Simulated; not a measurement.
# V_F in BaLiF3 (Pm-3m), charge −1, part 2 of 2

Aim: the structure, spin and electronic states of V_F in BaLiF3 (Pm-3m) with charge −1. The model is a cell of 80 host atoms with 1 F taken out.

Plane-wave PAW DFT, PBEsol; relaxation and single points of a defect supercell at fixed charge in a uniform background.

So far: Starting point; Relaxation, PBEsol.

### Step 3. Levels and charges at this geometry

Level of this step: plane-wave PAW DFT, PBEsol; single point of a charged defect supercell on the structure relaxed with PBEsol.

Defect states can disperse in a cell of this size, so the energy is taken again at a 2×2×2 shifted mesh, on the relaxed structure. This run also reports how far each state near the gap is spread, and the spin density at the nuclei.

The sampling is now a 2×2×2 shifted mesh.

File qm1_M2.point/input.yaml:

```yaml
crystal:
  checkpoint: "../qm1_M2.relax.run"
  host: checkpoint
total_charge: -1
basis:
  ecutwfc: 420
  xc_grid: 2
hamiltonian:
  xc: pbesol
kpoints:
  mp_grid: { grid: [2, 2, 2], shift: [0.5, 0.5, 0.5] }
magnetization:
  spin_polarized: true
  initial_magnetization: 2
  spin_locking: { lock_magnetization: hard }
scf:
  occupations: { method: fermi_dirac, width: 0.01 }
  max_iter: 80
output:
  forces: true
  eigenvalues: true
  charged_corrections:
    epsilon: 2.69
    static_epsilon: 15.66
    defect_position: [0.5, 0.25, 0.75]
  eigenstates: { localisation: true }
  populations: true
  efg: {}
checkpoint:
  read: "../qm1_M2.relax.run"
  write: "../qm1_M2.point.run"
  compress: false
  write_wavefunctions: false
  write_every: 100000
```

The run is started by

```bash
dft run input.yaml --threads 4 --pin off --max-ram 7536MiB --backend cpu --events-out ev --progress --plain --runs-dir out
```

Numbers of over 12 decimals in the logs are rounded to 6 here.

What it wrote:

```text
[...]
crystal.checkpoint: the structure is that of <dir>, a `relax` run, at its step 5: its result, under pbesol at a charge of -1 e; 79 atoms read, 0 with a starting moment; crystal.structure_sha256 for this input is
Ba: output.efg is read without spin–orbit coupling, which moves field gradients at and beside such atoms by some per cent and up to a factor of two; PAW files take it under magnetization.noncollinear and magnetization.spin_orbit
[...]
Crystal: 79 atoms, lattice volume = 992.541 Å³
Basis set: ecut = 420 eV, 19579 PW (Γ), exchange–correlation on 150×150×150 points (8 copies of the dense FFT grid, shifted against one another)
Bands: 349, of which v1, the nominal top of the filled ones, is band 269 counted from 1 (268 counted from 0)
Symmetry: 1 space group operations
[...]
k-points: 4 of 8 (time reversal used)
[...]
Starting moments: Σ|m| = 2 μB on 79 of 79 sites; this step starts from the density that it was given
[...]
SCF iter   8: F=-134802.574551 eV  HF=-134802.574551 eV  |F-HF|=1.19e-9  |Δ(HF+E_count)|=   3.55e-8  Δρ=4.46e-7 (↑4.46e-7 ↓3.91e-7)  dr2=6.71e-9  dr2_m=4.74e-10  M=2.000 μB ∫|m|=2.048 μB  ethr=1.86e-11  ⟨swp⟩=8.2  Hψ=11387  notcnv=0
SCF 1 converged in 8 iterations: F = -134802.574551 eV  dr2 = 6.71e-9
[...]
SCF converged after 8 iterations
Stability checked in part: among states of this total moment the steps that led to this state did not find it unstable. No probe was made; neither looks for a lower state of another moment (fixed_total_moment; see scf.lower_state_search)
Magnetization: 2.0000 μB (270.0000 up, 268.0000 down)
Absolute magnetization: 2.0573 μB (∫|ρ↑−ρ↓|, with the PAW one-centre terms)
[...]
Per-site moments (μB) at R_I (Å): [(0.018053, 1.153597), (0.017726, 1.152154), (9.948222099585147e-5, 0.815874), [... 76 left out ...]
Free energy (F): -134802.574551 eV
[...]
Internal energy: -134802.569788 eV  (E = F + TS)
E sigma→0 (E₀):  -134802.572169 eV
Entropy (-TS):   -0.004763 eV (-0.060 meV/atom)
Fermi energy:    11.843743 (↑ 12.066432, ↓ 8.271966) eV
[...]
--- Forces (eV/Å), atoms counted from 1 ---
  atom   1  Ba    -0.00109386    -0.00141851    -0.00116219
  atom   2  Ba     0.00239829    -0.00256675     0.00149162
  [... 5 atoms left out ...]
  atom   8  F      0.02152106     0.00258007    -0.02572638
  [... 5 atoms left out ...]
  atom  14  Li    -0.03774250    -0.00236898     0.00015424
  [... 25 atoms left out ...]
  atom  40  F      0.02046229    -0.02266605    -0.00159487
  [... 8 atoms left out ...]
  atom  49  F      0.02224596     0.02719757     0.00362602
  [... 3 atoms left out ...]
  atom  53  Li     0.03586483     0.00005206     0.00023501
  [... 2 atoms left out ...]
  atom  56  F     -0.02408347     0.00275799    -0.02644610
  atom  57  F     -0.02211679    -0.00398054     0.02433623
  atom  58  F     -0.02287887    -0.02938065    -0.00297927
  atom  59  F     -0.01995026     0.02563412     0.00157131
  [... 16 atoms left out ...]
  atom  76  F      0.02366456    -0.00118280     0.02749566
  [... 3 atoms left out ...]
  max |Σ_I F_I| component: 3.83e-6 eV/Å
--- PAW observables at the nuclei: V_zz in 10²¹ V/m², potentials from the cell's mean, atoms counted from 1 ---
  [... 14 lines on atoms farther from the defect left out ...]
  atom   8  F  V_zz =    -0.645391   η = 0.6898   by run symmetry: allowed
            electrostatic potential = -740.502046 V   contact ρ = 3109.080856 e/Å³   contact ρ_s (e/Å³): all electrons +0.148383, valence +0.165393
  [... 10 lines on atoms farther from the defect left out ...]
  atom  14  Li V_zz =    +0.034818   η = 0.0080   by run symmetry: allowed
[...]
atom  40  F  V_zz =    -0.647177   η = 0.6847   by run symmetry: allowed
[...]
atom  49  F  V_zz =    -0.644105   η = 0.6625   by run symmetry: allowed
[...]
atom  53  Li V_zz =    +0.034612   η = 0.0427   by run symmetry: allowed
[...]
atom  56  F  V_zz =    -0.644013   η = 0.6642   by run symmetry: allowed
[...]
atom  57  F  V_zz =    -0.647997   η = 0.6772   by run symmetry: allowed
[...]
atom  58  F  V_zz =    -0.643730   η = 0.6588   by run symmetry: allowed
[...]
atom  59  F  V_zz =    -0.647959   η = 0.6769   by run symmetry: allowed
[...]
atom  76  F  V_zz =    -0.642278   η = 0.6615   by run symmetry: allowed
[...]
--- Charged-cell corrections in eV (Makov–Payne, q = -1.000 e, ε = 2.690 of the electrons, 15.660 with the ions) ---
[...]
E_corr1          = +0.774985  (monopole, q²α_M/2εL)
  F Makov-Payne    = n/a  (the rows are of the electrons' constant alone; dft place-levels tells what screens the charge)
[...]
--- Band table (eV; the first three rows and the last of 8) ---
[...]
[... further k-points left out ...]
--- Löwdin populations: 79 sites ---
  site symbol       q [e]    m [muB]
     0     Ba      8.1548     0.0009
     1     Ba      8.1571     0.0033
  [... 5 atoms left out ...]
     7      F      7.7489     0.0058
  [... 5 atoms left out ...]
    13     Li      2.3859     0.1065
  [... 25 atoms left out ...]
    39      F      7.7489     0.0058
  [... 8 atoms left out ...]
    48      F      7.7489     0.0059
  [... 3 atoms left out ...]
    52     Li      2.3860     0.1066
  [... 2 atoms left out ...]
    55      F      7.7489     0.0059
    56      F      7.7489     0.0058
    57      F      7.7489     0.0059
    58      F      7.7489     0.0058
  [... 16 atoms left out ...]
    75      F      7.7489     0.0059
  [... 3 atoms left out ...]
  spilling = 0.011409 (of n_electrons = 538.000000)
```

It took 2.7 min on 4 threads of Intel Xeon Platinum 8124M at 3.00GHz (Skylake/Cascade Lake), shared host; peak memory 6.5 GiB.

The column dr2 measures how far the density is from self-consistency, as an energy; F and HF (Harris–Foulkes) agree once it is small.

Under PBEsol at a 2×2×2 shifted mesh the largest force component on this structure is 0.04 eV/Å.

From eigenstates.tsv, first k-point; energies on the run's zero. The participation number counts the atoms that a state is spread over, of 79; bands count from 0.

```
spin  band  energy (eV)  occupation  participation  largest share on  share
down   262        4.790        1.00           42.1               F16   0.05
down   263        4.804        1.00           45.0               F64   0.03
down   264        4.817        1.00           42.0               F64   0.05
down   265        4.824        1.00           45.4                F6   0.03
down   266        4.905        1.00           47.7               F25   0.03
down   267        4.908        1.00           48.9               F50   0.03
down   268       11.626        0.00           29.1              Ba41   0.07
down   269       11.847        0.00           43.7              Ba51   0.04
down   270       12.148        0.00           31.0              Li14   0.08
down   271       13.011        0.00           30.8              Ba52   0.09
down   272       13.022        0.00           37.2              Ba52   0.06
  up   265        4.822        1.00           45.2               F27   0.03
  up   266        4.903        1.00           47.3               F25   0.03
  up   267        4.906        1.00           48.5               F50   0.03
  up   268       10.490        1.00           10.6              Li53   0.17
  up   269       11.704        1.00           44.0               Ba1   0.03
  up   270       11.803        1.00           45.6              Ba31   0.04
  up   271       12.775        0.00           22.2              Ba52   0.12
  up   272       12.808        0.00           26.7              Ba70   0.08
  up   273       12.949        0.00           38.7              Ba22   0.05
  up   274       12.957        0.00           37.4              Ba61   0.07
  up   275       13.041        0.00           44.9              Ba60   0.04
```

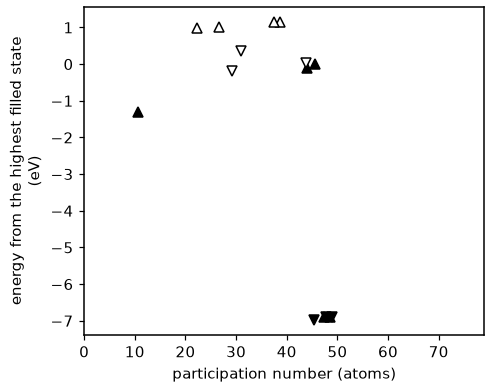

States next to the filling edge at the first k-point: energy against spread. Filled marks are occupied, open marks empty; triangles up and down are the spins.

Löwdin populations of the atoms near the centre, and their excess over far atoms of the same element, which can also hold differences between inequivalent host sites (the log counts sites from 0):

```
atom  distance from the centre (Å)  electrons  excess
Li14                          2.04      2.386   0.080
Li53                          2.05      2.386   0.080
  F8                          2.78      7.749   0.002
 F76                          2.79      7.749   0.002
 F40                          2.79      7.749   0.002
 F49                          2.79      7.749   0.002
 F58                          2.79      7.749   0.002
 F56                          2.79      7.749   0.002
```

The largest moments in the atoms' spheres: Ba41 0.05, Ba70 0.05, Ba52 0.05, Ba12 0.05, Ba22 0.02, Ba61 0.02 μB.

Contact couplings A = (2/3) μ0 ge μB gN μN ρs / (2S h), for each element's most abundant magnetic isotope:

```
atom  isotope  distance from the centre (Å)  contact spin density (e/Å³)  A (MHz)
Ba41    137Ba                          2.81                         1.96     72.6
Ba70    137Ba                          2.82                         1.95     72.3
Ba52    137Ba                          2.81                         1.95     72.2
Ba12    137Ba                          2.81                         1.94     71.7
 F64      19F                          5.60                        0.196     61.2
 F15      19F                          5.60                        0.167     52.2
 F59      19F                          2.80                        0.148     46.3
  F8      19F                          2.78                        0.148     46.3
 F40      19F                          2.79                        0.148     46.2
 F57      19F                          2.80                        0.148     46.2
```

From the caveats of place-levels on the PBEsol run of this state at a 2×2×2 shifted mesh, each cut to its opening words:

- charge −1 (2 μB): it parts from the run at its places by a charge that spreads by about 4.4 Å along one vector (1.6 Å or more is wide), by its potential at epsilon 2.69, taken [...]
- charge −1 (2 μB): its moments are held at its close (magnetization.spin_locking), by a field of 0.220 eV a Bohr magneton, and its energy and levels are of the state that this [...]

### Step 4. Results

```yaml
charge: −1
total_moment: 2.00 μB, locked in the input
energy_over_the_lowest_state_of_this_charge_uncorrected: 0.47 eV
energy_gained_in_the_first_finished_relaxation_of_this_state_as_set_up: 0.49 eV, from the randomly displaced start
largest_displacement_from_the_ideal_sites: 0.07 Å
atoms_nearest_to_the_centre: Li 2.04, Li 2.05, F 2.78, F 2.79, F 2.79, F 2.79, F 2.79, F 2.79, F 2.80, F 2.80, Ba 2.81, Ba 2.81, Ba 2.81, Ba 2.82 Å
states_at_the_filling_edge: filled in part
```

At charge −1 the cell relaxes by 0.49 eV from its start (a figure that depends in part on that start) in its first finished relaxation; after the last one (PBEsol) atoms stand up to 0.07 Å from the ideal sites. place-levels (PBEsol) holds charge −1 at 0 μB (lowest) and 2 μB (0.45 eV over the lowest), and puts (0/−1) at 6.64 eV above the valence top, with a gap of 6.62 eV. Another run of this charge, with another spin or start, lies 0.47 eV lower under PBEsol at a 2×2×2 shifted mesh, so this is not the ground state. The energy fell by 0.492 eV from the randomly displaced start; against the sites as typed, Li14 ends farthest off, by 0.07 Å, once the mean shift is taken out. Under PBEsol at a 2×2×2 shifted mesh, some levels at the filling edge are filled in part, under a smearing of 0.01 eV. What this leaves open: PBEsol makes the gap too small and tends to spread out bound carriers; spin–orbit coupling, which can matter with heavy atoms, is left out.

[Logs are printed without paths, hosts, clocks, repeated set-up lines and the standing remarks that a program may print on its own settings, such as how far it seeks lower states.]

[Hosts, paths, dates, database ids (printed as entryN), source tags and the programs' standing remarks are cut or masked in the printed files.]

[A defect's name tells the site on which it was built; relaxed atoms can leave that site.]

[For some hosts the program warned that the k-mesh of the response run may be too coarse for force constants and the static dielectric constant; such warnings are not shown here.]
